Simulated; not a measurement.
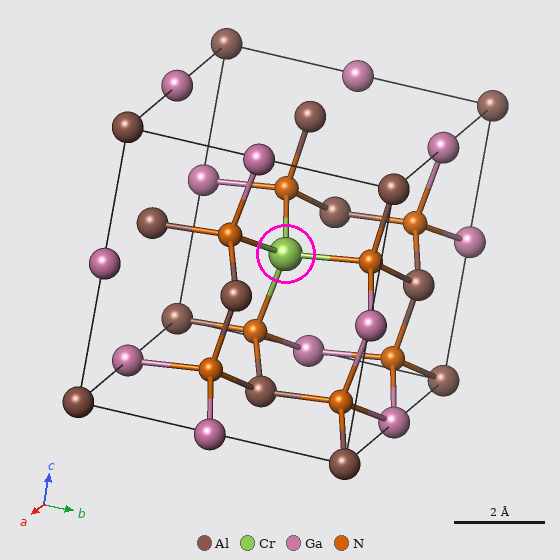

Structure drawing (ball-and-stick), viewed slightly off an axis. The parallelepiped is the supercell. The host is AlGaN$_{2}$, in a cell of 16 sites, and the cell carries a charge of -1. A ring marks the defect's site.

**What imperfection does the supercell contain?**

Chromium on a gallium site (a substitutional impurity). It is bonded to four N in a tetrahedral arrangement at about 2.0 Å.

The calculation used DFT PBE, scalar-relativistic, plane waves, PAW, with plane waves up to 420 eV, k-grid 3×3×3, Gaussian smearing of 0.01 eV, collinear spins.

**Is there a net moment in the defective cell?**

Yes, 3.9 μB in the cell.

The atoms were relaxed in the host's cell with DFT PBE, scalar-relativistic, plane waves, PAW.

Timing: the PBE relaxation behind this (16 atoms in its input) took 14 s on 4 threads of Arm Neoverse V1, with a peak memory of 0.68 GiB. The machine was shared with other jobs. The program was a development build.
